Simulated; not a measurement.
## The interstitial Cu_i (void) in ZnS (F-43m) at charge 0

Aim: the structure, spin and electronic states of Cu_i (void) in ZnS (F-43m) with charge 0. The model is a cell of 54 host atoms with 1 Cu put in.

Program: an electronic-structure code. Level of theory: plane-wave PAW DFT, r2SCAN; relaxation and single points of a defect supercell. Results are calculated unless marked as measured.

**1. The starting structure**

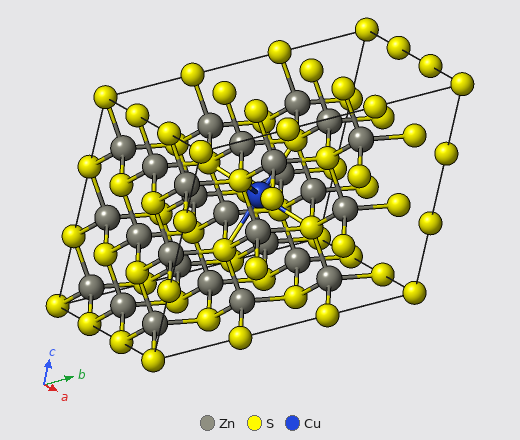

The starting structure, seen slightly off an axis (zinc grey, sulfur yellow, copper blue). Bonds to atoms that aren't drawn are left out. Some periodic images of atoms are drawn too.

The cell holds 55 atoms: 27 Zn, 27 S and 1 Cu. Cell: a = 11.435 Å, b = 11.435 Å, c = 11.435 Å, α = 60.0°, β = 60.0°, γ = 60.0°. It derives from ZnS (space group F-43m). Nearest the centre at fractional (0.083, 0.750, 0.750): Cu55 at 0.00 Å, Zn17 at 2.33 Å, Zn13 at 2.33 Å, Zn5 at 2.33 Å, Zn35 at 2.33 Å, S52 at 2.70 Å, S48 at 2.70 Å, S54 at 2.70 Å.

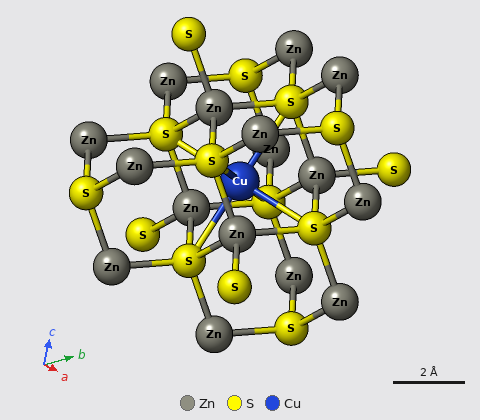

The atoms within 5 Å of the centre.

Screening for the image-charge correction: ε∞ = 6.09, ε0 = 9.21, computed on the host (DFPT, PBEsol, on the r2SCAN cell), and a cell off the functional's own equilibrium shifts the ionic part.

The cell's shortest repeat is 11.4 Å.

The total moment is held at 1 μB.

**2. Relaxation, r2SCAN**

Random displacements of about 0.05 Å break the site symmetry at the start, so that the relaxation can reach a distorted minimum if there is one. Forces are taken at one point at (¼, ¼, ¼). The electron count is odd, so at least one spin is unpaired; this run locks the moment at 1 μB.

q0_M1.relax/input.yaml

```yaml
crystal:
  lattice:
    - [0.0, 8.08548368, 8.08548368]
    - [8.08548368, 0.0, 8.08548368]
    - [8.08548368, 8.08548368, 0.0]
  atoms:
    - { symbol: Zn, position: [0.0, 0.0, 0.0] }
    - { symbol: S, position: [0.25, 0.25, 0.25] }
    - { symbol: Zn, position: [0.0, 0.0, 0.33333333] }
    - { symbol: S, position: [0.25, 0.25, 0.58333333] }
    - { symbol: Zn, position: [0.0, 0.0, 0.66666667] }
    - { symbol: S, position: [0.25, 0.25, 0.91666667] }
    - { symbol: Zn, position: [0.0, 0.33333333, 0.0] }
    - { symbol: S, position: [0.25, 0.58333333, 0.25] }
    - { symbol: Zn, position: [0.0, 0.33333333, 0.33333333] }
    - { symbol: S, position: [0.25, 0.58333333, 0.58333333] }
    - { symbol: Zn, position: [0.0, 0.33333333, 0.66666667] }
    - { symbol: S, position: [0.25, 0.58333333, 0.91666667] }
    - { symbol: Zn, position: [0.0, 0.66666667, 0.0] }
    - { symbol: S, position: [0.25, 0.91666667, 0.25] }
    - { symbol: Zn, position: [0.0, 0.66666667, 0.33333333] }
    - { symbol: S, position: [0.25, 0.91666667, 0.58333333] }
    - { symbol: Zn, position: [0.0, 0.66666667, 0.66666667] }
    - { symbol: S, position: [0.25, 0.91666667, 0.91666667] }
    - { symbol: Zn, position: [0.33333333, 0.0, 0.0] }
    - { symbol: S, position: [0.58333333, 0.25, 0.25] }
    - { symbol: Zn, position: [0.33333333, 0.0, 0.33333333] }
    - { symbol: S, position: [0.58333333, 0.25, 0.58333333] }
    - { symbol: Zn, position: [0.33333333, 0.0, 0.66666667] }
    - { symbol: S, position: [0.58333333, 0.25, 0.91666667] }
    - { symbol: Zn, position: [0.33333333, 0.33333333, 0.0] }
    - { symbol: S, position: [0.58333333, 0.58333333, 0.25] }
    - { symbol: Zn, position: [0.33333333, 0.33333333, 0.33333333] }
    - { symbol: S, position: [0.58333333, 0.58333333, 0.58333333] }
    - { symbol: Zn, position: [0.33333333, 0.33333333, 0.66666667] }
    - { symbol: S, position: [0.58333333, 0.58333333, 0.91666667] }
    - { symbol: Zn, position: [0.33333333, 0.66666667, 0.0] }
    - { symbol: S, position: [0.58333333, 0.91666667, 0.25] }
    - { symbol: Zn, position: [0.33333333, 0.66666667, 0.33333333] }
    - { symbol: S, position: [0.58333333, 0.91666667, 0.58333333] }
    - { symbol: Zn, position: [0.33333333, 0.66666667, 0.66666667] }
    - { symbol: S, position: [0.58333333, 0.91666667, 0.91666667] }
    - { symbol: Zn, position: [0.66666667, 0.0, 0.0] }
    - { symbol: S, position: [0.91666667, 0.25, 0.25] }
    - { symbol: Zn, position: [0.66666667, 0.0, 0.33333333] }
    - { symbol: S, position: [0.91666667, 0.25, 0.58333333] }
    - { symbol: Zn, position: [0.66666667, 0.0, 0.66666667] }
    - { symbol: S, position: [0.91666667, 0.25, 0.91666667] }
    - { symbol: Zn, position: [0.66666667, 0.33333333, 0.0] }
    - { symbol: S, position: [0.91666667, 0.58333333, 0.25] }
    - { symbol: Zn, position: [0.66666667, 0.33333333, 0.33333333] }
    - { symbol: S, position: [0.91666667, 0.58333333, 0.58333333] }
    - { symbol: Zn, position: [0.66666667, 0.33333333, 0.66666667] }
    - { symbol: S, position: [0.91666667, 0.58333333, 0.91666667] }
    - { symbol: Zn, position: [0.66666667, 0.66666667, 0.0] }
    - { symbol: S, position: [0.91666667, 0.91666667, 0.25] }
    - { symbol: Zn, position: [0.66666667, 0.66666667, 0.33333333] }
    - { symbol: S, position: [0.91666667, 0.91666667, 0.58333333] }
    - { symbol: Zn, position: [0.66666667, 0.66666667, 0.66666667] }
    - { symbol: S, position: [0.91666667, 0.91666667, 0.91666667] }
    - { symbol: Cu, position: [0.083333, 0.75, 0.75] }
  host:
    repeats: [3, 3, 3]
    atoms:
      - { symbol: Zn, position: [0.0, 0.0, 0.0] }
      - { symbol: S, position: [0.75, 0.75, 0.75] }
basis:
  ecutwfc: 500
  xc_grid: 2
hamiltonian:
  xc: r2scan
  pseudopotentials: { kind: paw, paw: { folder: soft_1 } }
kpoints:
  mp_grid: { grid: [1, 1, 1], shift: [0.25, 0.25, 0.25] }
magnetization:
  spin_polarized: true
  initial_magnetization: 1
  spin_locking: { lock_magnetization: hard }
scf:
  occupations: { method: fixed }
  max_iter: 60
output:
  forces: true
  charged_corrections:
    epsilon: 6.09
    static_epsilon: 9.21
    defect_position: [0.083333, 0.75, 0.75]
relax:
  f_tol: 0.02
  max_steps: 80
  random_displacement: { amplitude: 0.05, seed: 9427 }
checkpoint:
  write: "../q0_M1.relax.run"
  compress: false
  write_wavefunctions: true
  write_every: 100000
```

The run is started by

```sh
> dft run input.yaml --threads 4 --pin off --max-ram 15073MiB --backend cpu --events-out ev --progress --plain --runs-dir out
```

Numbers of over 12 decimals in the logs are rounded to 6 here.

Output:

```text
[... repeated set-up lines and file paths are left out, and long positions are rounded to six places ...]
Warning: This run holds its total moment fixed (magnetization.spin_locking.lock_magnetization: hard) and mixes its density by anderson or broyden (scf.mixing.algorithm, typed or taken by auto). [...]
Engine: dft, aarch64-unknown-linux-gnu
Pseudopotentials: kind: paw
Pseudopotential: Zn, paw, valence charge 12, recommended cutoff 500 eV (meta_gga), soft_1/Zn.paw
Pseudopotential: S, paw, valence charge 6, recommended cutoff 500 eV (meta_gga), soft_1/S.paw
Pseudopotential: Cu, paw, valence charge 19, recommended cutoff 500 eV (meta_gga), soft_1/Cu.paw
Functional definition: r2SCAN
  parameter k0 = 0.174
  parameter k1 = 0.065
  parameter a1 = 4.9479
  exchange = r2scan_x(k0 = k0, k1 = k1, a1 = a1)
  correlation = r2scan_c
Crystal: 55 atoms, lattice volume = 1057.178 Å³
Basis set: ecut = 500 eV, 26813 PW (Γ), exchange–correlation on 180×180×180 points (8 copies of the dense FFT grid, shifted against one another)
Bands: 308, of which v1, the nominal top of the filled ones, is band 253 counted from 1 (252 counted from 0)
Symmetry: 1 space group operations
k-points: 1
Non-local potential: Zn, projectors of the file, l = 0: 2, l = 1: 2, l = 2: 3, l = 3: 1
Non-local potential: S, projectors of the file, l = 0: 2, l = 1: 2, l = 2: 1
Non-local potential: Cu, projectors of the file, l = 0: 3, l = 1: 2, l = 2: 3, l = 3: 1
PAW form: soft (Blöchl's): semilocal exchange-correlation on the pseudo side does not see the compensation charge
PAW frozen core: Zn, regenerated for the run's functional (the file was generated under x = pbe(κ = 0.804, μ = 0.219515), c = pbe(β = 0.066725))
PAW frozen core: S, regenerated for the run's functional (the file was generated under x = pbe(κ = 0.804, μ = 0.219515), c = pbe(β = 0.066725))
PAW frozen core: Cu, regenerated for the run's functional (the file was generated under x = pbe(κ = 0.804, μ = 0.219515), c = pbe(β = 0.066725))
PAW one-centre angular grid: Zn, 590 points (default); XC on 160 Gauss nodes
PAW one-centre angular grid: S, 302 points (default); XC on 160 Gauss nodes
PAW one-centre angular grid: Cu, 590 points (default); XC on 160 Gauss nodes
Initial density: superposition of atomic densities (chi_scale 0.1, normalization cell, long waves kept (reshape's long-wave potential 0.04 eV rms))
Starting moments: Σ|m| = 1 μB on 55 of 55 sites
Initial wavefunctions: pseudopotential atomic-orbital guess
Functional: x = r2scan, c = r2scan; τ floored in thin density (d = 2e-4 eV/Å³)
SCF iter   1: F=—  HF=-120929.374514 eV  |F-HF|=—  |Δ(HF+E_count)|=         —  Δρ=3.01e-2 (↑2.80e-2 ↓3.01e-2)  dr2=2.11e1  dr2_τ=1.09e-1  dr2_m=1.91e-2  M=1.000 μB ∫|m|=1.001 μB  β_m=1.20  ethr=3.10e-3  ⟨swp⟩=5.0  Hψ=2264  notcnv=0  defer=100
preconditioner: auto → Resta (q_TF=auto, 2.412 Å⁻¹)  ε∞=5.6  [insulator: Δε(μ)=0.700 eV  Ē_g=11.907 eV  n_scr=258 (ndim 8)  ℏωp=25.5 eV  f_vac=0.000  ε∞_Penn≈5.6]
spin=Collinear: Resta preconditioning applied to the charge; magnetization (m = ρ↑ − ρ↓) channel mixes plain (no charge-response kernel on spin).
SCF iter   2: F=—  HF=-120927.422252 eV  |F-HF|=—  |Δ(HF+E_count)|=    1.95e0  Δρ=1.59e-2 (↑1.59e-2 ↓1.57e-2)  dr2=6.58e0  dr2_τ=1.51e-2  dr2_m=1.90e-3  M=1.000 μB ∫|m|=1.065 μB  β_m=1.20  ethr=3.10e-3  ⟨swp⟩=2.0  Hψ=1187  notcnv=0  defer=105  κ⁻¹=1.0e0(r=1)
SCF iter   3: F=—  HF=-120927.198625 eV  |F-HF|=—  |Δ(HF+E_count)|=   2.24e-1  Δρ=9.33e-3 (↑9.28e-3 ↓9.33e-3)  dr2=2.76e0  dr2_τ=6.92e-3  dr2_m=2.98e-4  M=1.000 μB ∫|m|=1.102 μB  β_m=1.20  ethr=1.30e-3  ⟨swp⟩=2.0  Hψ=1183  notcnv=0  defer=107  κ⁻¹=1.8e-1(r=2)
SCF iter   4: F=—  HF=-120927.131514 eV  |F-HF|=—  |Δ(HF+E_count)|=   6.71e-2  Δρ=3.61e-3 (↑3.61e-3 ↓3.53e-3)  dr2=4.86e-1  dr2_τ=1.71e-3  dr2_m=4.53e-4  M=1.000 μB ∫|m|=1.129 μB  β_m=1.20  ethr=5.46e-4  ⟨swp⟩=2.5  Hψ=813  notcnv=0  defer=107  κ⁻¹=1.6e-2(r=3)
SCF iter   5: F=—  HF=-120927.233610 eV  |F-HF|=—  |Δ(HF+E_count)|=   1.02e-1  Δρ=2.21e-3 (↑1.85e-3 ↓2.21e-3)  dr2=1.18e-1  dr2_τ=4.78e-4  dr2_m=5.41e-4  M=1.000 μB ∫|m|=1.108 μB  β_m=1.20  ethr=9.62e-5  ⟨swp⟩=2.0  Hψ=1123  notcnv=0  defer=107  κ⁻¹=1.1e-3(r=4)
SCF iter   6: F=—  HF=-120927.234485 eV  |F-HF|=—  |Δ(HF+E_count)|=   8.75e-4  Δρ=1.06e-3 (↑1.06e-3 ↓9.04e-4)  dr2=2.82e-2  dr2_τ=8.97e-5  dr2_m=1.45e-4  M=1.000 μB ∫|m|=1.111 μB  β_m=1.20  ethr=2.34e-5  ⟨swp⟩=3.0  Hψ=585  notcnv=0  defer=107  κ⁻¹=8.2e-4(r=5)
SCF iter   7: F=—  HF=-120927.228879 eV  |F-HF|=—  |Δ(HF+E_count)|=   5.61e-3  Δρ=4.58e-4 (↑4.58e-4 ↓4.58e-4)  dr2=5.81e-3  dr2_τ=2.65e-5  dr2_m=8.08e-6  M=1.000 μB ∫|m|=1.113 μB  β_m=1.20  ethr=5.59e-6  ⟨swp⟩=3.0  Hψ=967  notcnv=0  defer=107  κ⁻¹=9.6e-5(r=6)
SCF iter   8: F=—  HF=-120927.231068 eV  |F-HF|=—  |Δ(HF+E_count)|=   2.19e-3  Δρ=3.46e-4 (↑3.35e-4 ↓3.46e-4)  dr2=3.11e-3  dr2_τ=1.12e-5  dr2_m=3.47e-6  M=1.000 μB ∫|m|=1.112 μB  β_m=1.20  ethr=1.15e-6  ⟨swp⟩=2.0  Hψ=707  notcnv=0  defer=107  κ⁻¹=2.5e-5(r=7)
SCF iter   9: F=—  HF=-120927.233649 eV  |F-HF|=—  |Δ(HF+E_count)|=   2.58e-3  Δρ=1.58e-4 (↑1.58e-4 ↓1.44e-4)  dr2=6.44e-4  dr2_τ=1.95e-6  dr2_m=1.21e-6  M=1.000 μB ∫|m|=1.112 μB  β_m=1.20  ethr=6.15e-7  ⟨swp⟩=2.0  Hψ=1025  notcnv=0  defer=107  κ⁻¹=1.1e-6(r=8)
SCF iter  10: F=—  HF=-120927.233536 eV  |F-HF|=—  |Δ(HF+E_count)|=   1.13e-4  Δρ=1.43e-4 (↑1.41e-4 ↓1.43e-4)  dr2=5.52e-4  dr2_τ=1.55e-6  dr2_m=1.82e-7  M=1.000 μB ∫|m|=1.112 μB  β_m=1.20  ethr=1.27e-7  ⟨swp⟩=2.0  Hψ=560  notcnv=0  defer=107  κ⁻¹=2.0e-6(r=8)
SCF iter  11: F=—  HF=-120927.233342 eV  |F-HF|=—  |Δ(HF+E_count)|=   1.94e-4  Δρ=5.37e-5 (↑4.68e-5 ↓5.37e-5)  dr2=5.07e-5  dr2_τ=2.47e-7  dr2_m=2.62e-7  M=1.000 μB ∫|m|=1.112 μB  β_m=1.20  ethr=1.09e-7  ⟨swp⟩=2.0  Hψ=959  notcnv=0  defer=107  κ⁻¹=1.5e-6(r=8)
SCF iter  12: F=—  HF=-120927.233363 eV  |F-HF|=—  |Δ(HF+E_count)|=   2.14e-5  Δρ=2.41e-5 (↑2.41e-5 ↓2.04e-5)  dr2=1.19e-5  dr2_τ=4.07e-8  dr2_m=7.51e-8  M=1.000 μB ∫|m|=1.112 μB  β_m=1.20  ethr=1.00e-8  ⟨swp⟩=2.0  Hψ=957  notcnv=0  defer=107  κ⁻¹=1.4e-6(r=8)
SCF iter  13: F=-120927.233368 eV  HF=-120927.233371 eV  |F-HF|=2.97e-6  |Δ(HF+E_count)|=   7.51e-6  Δρ=1.59e-5 (↑1.33e-5 ↓1.59e-5)  dr2=5.27e-6  dr2_τ=4.95e-8  dr2_m=2.79e-8  M=1.000 μB ∫|m|=1.112 μB  ethr=1.98e-9  ⟨swp⟩=4.0  Hψ=2077  notcnv=0
SCF 1 converged in 13 iterations: F = -120927.233368 eV  dr2 = 5.27e-6
  greatest PAW one-centre occupation: 1.002 electrons in one spin orbital (limit 2), on the Cu atom at site 54 (counted from 0), in its partial waves of l = 0
[...]
relax step  13: F+E_penalty+E_count = -120928.62404538 eV  Δ(F+E_penalty+E_count) = -3.636e-2 eV  max|allowed force component| = 9.232e-2 eV/Å  Δτ_max = 0.1950 Å  (10 SCF iters, dr2 threshold 4.88e-6 eV, accepted)
relax step  14: F+E_penalty+E_count = -120928.65201293 eV  Δ(F+E_penalty+E_count) = -2.797e-2 eV  max|allowed force component| = 5.097e-2 eV/Å  Δτ_max = 0.1923 Å  (9 SCF iters, dr2 threshold 8.01e-6 eV, accepted)
relax step  15: F+E_penalty+E_count = -120928.64847025 eV  Δ(F+E_penalty+E_count) = +3.543e-3 eV  max|allowed force component| = 1.525e-1 eV/Å  Δτ_max = 0.1969 Å  (10 SCF iters, dr2 threshold 7.92e-7 eV, rejected (line search))
relax step  16: F+E_penalty+E_count = -120928.66267105 eV  Δ(F+E_penalty+E_count) = -1.066e-2 eV  max|allowed force component| = 3.015e-2 eV/Å  Δτ_max = 0.0984 Å  (11 SCF iters, accepted)
relax step  17: F+E_penalty+E_count = -120928.66329633 eV  Δ(F+E_penalty+E_count) = -6.253e-4 eV  max|allowed force component| = 3.609e-2 eV/Å  Δτ_max = 0.0835 Å  (11 SCF iters, accepted)
relax step  18: F+E_penalty+E_count = -120928.66330274 eV  Δ(F+E_penalty+E_count) = -6.409e-6 eV  max|allowed force component| = 4.427e-2 eV/Å  Δτ_max = 0.0232 Å  (10 SCF iters, dr2 threshold 4.56e-7 eV, accepted)
relax step  19: F+E_penalty+E_count = -120928.66443374 eV  Δ(F+E_penalty+E_count) = -1.131e-3 eV  max|allowed force component| = 9.262e-3 eV/Å  Δτ_max = 0.0084 Å  (7 SCF iters, dr2 threshold 1.96e-6 eV, accepted)
iter 1 solved again at ethr=5.67e-11 eV; its pass at ethr=3.10e-3 eV (dr2=2.86e-7 eV) is discarded
SCF iter   1: F=—  HF=-120928.664434 eV  |F-HF|=—  |Δ(HF+E_count)|=         —  Δρ=2.27e-6 (↑2.26e-6 ↓2.27e-6)  dr2=2.85e-7  dr2_τ=7.91e-10  dr2_m=6.57e-10  M=1.000 μB ∫|m|=1.108 μB  β_m=1.20  ethr=5.67e-11  ⟨swp⟩=1.0  Hψ=1574  notcnv=0  defer=106
SCF iter   2: F=—  HF=-120928.664434 eV  |F-HF|=—  |Δ(HF+E_count)|=   3.13e-8  Δρ=1.70e-6 (↑1.67e-6 ↓1.70e-6)  dr2=1.66e-7  dr2_τ=4.29e-10  dr2_m=3.07e-11  M=1.000 μB ∫|m|=1.108 μB  β_m=1.20  ethr=5.65e-11  ⟨swp⟩=1.5  Hψ=516  notcnv=0  defer=106  κ⁻¹=1.0e0(r=1)
SCF iter   3: F=-120928.664434 eV  HF=-120928.664434 eV  |F-HF|=3.68e-9  |Δ(HF+E_count)|=   5.76e-8  Δρ=5.92e-7 (↑5.32e-7 ↓5.92e-7)  dr2=2.25e-8  dr2_τ=1.03e-10  dr2_m=1.22e-10  M=1.000 μB ∫|m|=1.108 μB  ethr=1.98e-11  ⟨swp⟩=4.0  Hψ=2071  notcnv=0
SCF 20 converged in 3 iterations: F = -120928.664434 eV  dr2 = 2.25e-8
relax step  20: F+E_penalty+E_count = -120928.66443384 eV  Δ(F+E_penalty+E_count) = -1.069e-7 eV  max|allowed force component| = 9.216e-3 eV/Å  Δτ_max = 0.0000 Å  (3 SCF iters, accepted)
NSCF: frozen V_eff on 1 k-points
the band table was solved once a step of the walk had ended and its energy, with any forces and stress, was formed, with the checks that follow a solve (2661 applications of the Hamiltonian). They found nothing against the state; [...]
iter 1 solved again at ethr=4.46e-12 eV; its pass at ethr=3.10e-3 eV (dr2=2.25e-8 eV) is discarded
SCF iter   1: F=—  HF=-120928.664434 eV  |F-HF|=—  |Δ(HF+E_count)|=         —  Δρ=5.92e-7 (↑5.33e-7 ↓5.92e-7)  dr2=2.25e-8  dr2_τ=1.03e-10  dr2_m=1.22e-10  M=1.000 μB ∫|m|=1.108 μB  β_m=1.20  ethr=4.46e-12  ⟨swp⟩=2.0  Hψ=2215  notcnv=0
SCF iter   2: F=-120928.664434 eV  HF=-120928.664434 eV  |F-HF|=2.59e-9  |Δ(HF+E_count)|=   2.94e-9  Δρ=4.45e-7 (↑4.43e-7 ↓4.45e-7)  dr2=1.54e-8  dr2_τ=3.33e-11  dr2_m=5.60e-12  M=1.000 μB ∫|m|=1.108 μB  ethr=4.45e-12  ⟨swp⟩=2.0  Hψ=1129  notcnv=0
SCF 21 converged in 2 iterations: F = -120928.664434 eV  dr2 = 1.54e-8
NSCF: frozen V_eff on 1 k-points
the band table was solved once a step of the walk had ended and its energy, with any forces and stress, was formed, with the checks that follow a solve (1857 applications of the Hamiltonian). They found nothing against the state; [...]
SCF converged after 2 iterations
Stability not checked: this state was not tested for a lower state beside it, because the mixer in use, unlike msr1, does not test its closes by its own steps (another_mixer; see scf.mixing.algorithm and scf.lower_state_search)
Magnetization: 1.0000 μB (253.0000 up, 252.0000 down)
Absolute magnetization: 1.1311 μB (∫|ρ↑−ρ↓|, with the PAW one-centre terms)
Spin contamination: 0.0011 ħ² per cell (⟨S²⟩ above its minimum at these occupations)
Per-site moments (μB) at R_I (Å): [(0.00224116, 0.954053), (0.013173, 0.955673), (0.00300364, 0.958929), [... 52 left out ...]
Free energy (F): -120928.664434 eV
Harris-Foulkes:  -120928.664434 eV  (|F-HF|=2.59e-9)
Internal energy: -120928.664434 eV  (E = F + TS)
E sigma→0 (E₀):  -120928.664434 eV
Fermi energy:    8.743087 (↑ 8.743087, ↓ 5.925303) eV
--- Per-component energies (eV) ---
  E_band       = -490.855450
  E_kinetic    = 7076.621996
  E_local      = -68644.635777  (includes V_loc(G=0)·N_el)
  E_nonlocal   = 24153.596576
  E_hartree    = 26738.650625
  E_xc         = -4222.355985
  E_vxc        = -3888.060125  (∫ρ·V_xc dr)
  E_paw        = -70241.415305  (= ΣΔE_a)
  E_vpaw       = -12855.419417  (= ΣTr[D̂ρ^β])
  E_aug_tail   = 0.002291  (compensation charges beyond the density's cutoff)
  E_vtau       = 189.736673  (kinetic-family band-sum trace: ∫τ·v_τ [+ j·A + Jᵃ·Aᵃ] dr)
  E_ewald      = -35780.933392
  E_core_change = -8.195463  (= ΣΔE_core)
  E_smearing   = -0.000000  (= −TS)
  E_closure    = 0.000000  (closes the sum)
  Σ components = -120928.664434   (vs F -120928.664434, Δ=0.00e0)
--- Forces (eV/Å), atoms counted from 1 ---
  atom   1  Zn     0.00066371     0.00160483     0.00265764
  atom   2  S      0.00212963     0.00028363    -0.00105723
  [... 2 atoms left out ...]
  atom   5  Zn     0.00072121    -0.00608326     0.00189000
  [... 4 atoms left out ...]
  atom  10  S     -0.00249075    -0.00169348    -0.00207099
  [... 2 atoms left out ...]
  atom  13  Zn    -0.00134165     0.00259199    -0.00485091
  [... 2 atoms left out ...]
  atom  16  S     -0.00047164    -0.00226702     0.00832831
  atom  17  Zn    -0.00057110     0.00082311     0.00030225
  [... 17 atoms left out ...]
  atom  35  Zn    -0.00478033     0.00156625    -0.00140905
  [... 12 atoms left out ...]
  atom  48  S     -0.00190548    -0.00178684    -0.00222601
  [... 3 atoms left out ...]
  atom  52  S     -0.00174177    -0.00165567    -0.00192757
  [... 1 atom left out ...]
  atom  54  S      0.00920887    -0.00193721    -0.00098423
  atom  55  Cu     0.00119329     0.00184073     0.00137216
  max |Σ_I F_I| component: 8.78e-4 eV/Å
--- Band table (eV) ---
  k-point 0 ↑: bands = ["-108.9761", "-64.8439", "-64.8387", "-64.8385", [... 300 left out ...] "13.0501", "13.0504", "13.1449", "13.1450"]
  k-point 0 ↓: bands = ["-108.9974", "-64.8623", "-64.8570", "-64.8567", [... 300 left out ...] "13.0814", "13.0816", "13.1701", "13.1702"]
--- Relaxed structure (20 steps of the walk, 19 accepted, 0 SCFs on fresh bases) ---
  F+E_penalty+E_count = -120928.66443384 eV   max|allowed force component| = 9.216e-3 eV/Å
  atoms:
    - { symbol: Zn, position: [-0.006225, 0.002436, 0.002401] }
    - { symbol: S, position: [0.248340, 0.248828, 0.248945] }
    [... 2 atoms left out ...]
    - { symbol: Zn, position: [-0.004122, 0.001592, 0.662030] }
    [... 4 atoms left out ...]
    - { symbol: S, position: [0.248775, 0.581766, 0.581750] }
    [... 2 atoms left out ...]
    - { symbol: Zn, position: [-0.004090, 0.662002, 0.001574] }
    [... 2 atoms left out ...]
    - { symbol: S, position: [0.251189, 0.917348, 0.576417] }
    - { symbol: Zn, position: [-0.001191, 0.665053, 0.665006] }
    [... 17 atoms left out ...]
    - { symbol: Zn, position: [0.335394, 0.662020, 0.662074] }
    [... 12 atoms left out ...]
    - { symbol: S, position: [0.915568, 0.581762, 0.914960] }
    [... 3 atoms left out ...]
    - { symbol: S, position: [0.915558, 0.915002, 0.581737] }
    [... 1 atom left out ...]
    - { symbol: S, position: [0.910322, 0.917317, 0.917326] }
    - { symbol: Cu, position: [0.165423, 0.831250, 0.831503] }
```

Run time: 23 min. Hardware: 4 threads of Arm Neoverse V1, shared host; peak memory 5.1 GiB.

(Continued in part 2 of 2.)

[Logs are printed without paths, hosts, clocks, repeated set-up lines and the standing remarks that a program may print on its own settings, such as how far it seeks lower states.]

[Hosts, paths, dates, database ids (printed as entryN), source tags and the programs' standing remarks are cut or masked in the printed files.]

[A defect's name tells the site on which it was built; relaxed atoms can leave that site.]

[For some hosts the program warned that the k-mesh of the response run may be too coarse for force constants and the static dielectric constant; such warnings are not shown here.]
